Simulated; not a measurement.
# How the magnetic order of Cr melts

Chromium (Cr) in the cubic space group Im3̄m; a = 2.884 Å. Classical Heisenberg spins (768 of them), simulated by Monte Carlo with exchange couplings computed with PBEsol.

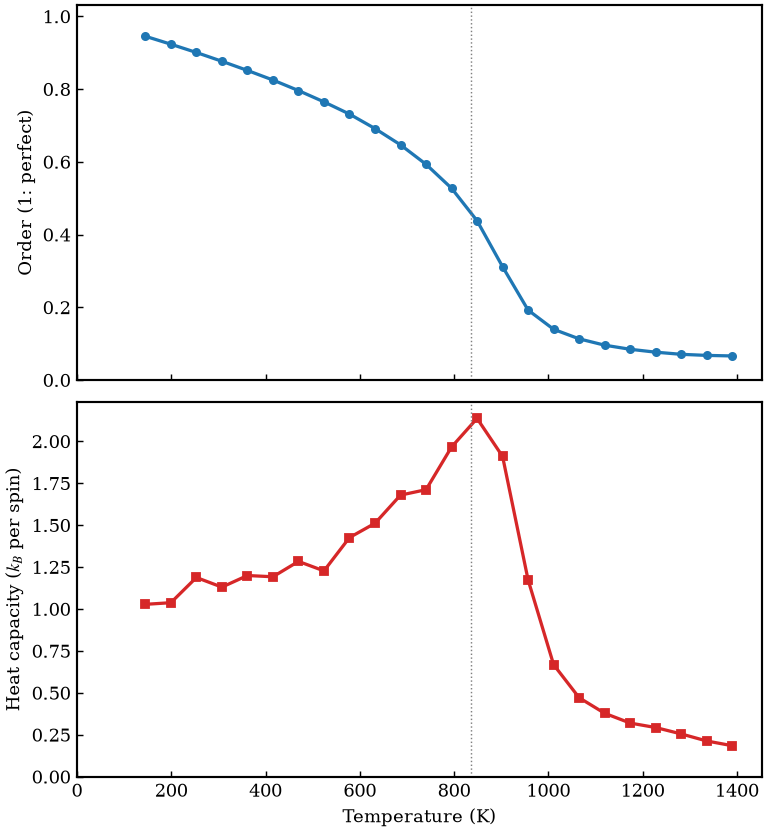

The heat capacity peaks near 836 K, where the antiferromagnetic order breaks down; the grid of temperatures makes this uncertain by some 54 K. Mean-field theory with the same couplings puts the transition at 1198 K, about 40 % higher, because it leaves out the fluctuations of neighbouring spins. Couplings and temperature belong to the order that was computed; the real material may order differently. Above the peak a little order remains because the simulated piece of crystal is finite, and the scatter of the points is statistical. Towards low temperature the heat capacity tends to one k_B per spin, not to zero: the spins are classical vectors.

The run (SCF, exchange couplings and bands, from a saved state, PBEsol, spin-polarised, Cr, 2 atoms, k-mesh 8×16×16, cutoff 420 eV) took 84 s on 4 threads of Intel Xeon 6975P-C (Granite Rapids), shared host. The earlier runs whose files it reads are not counted.
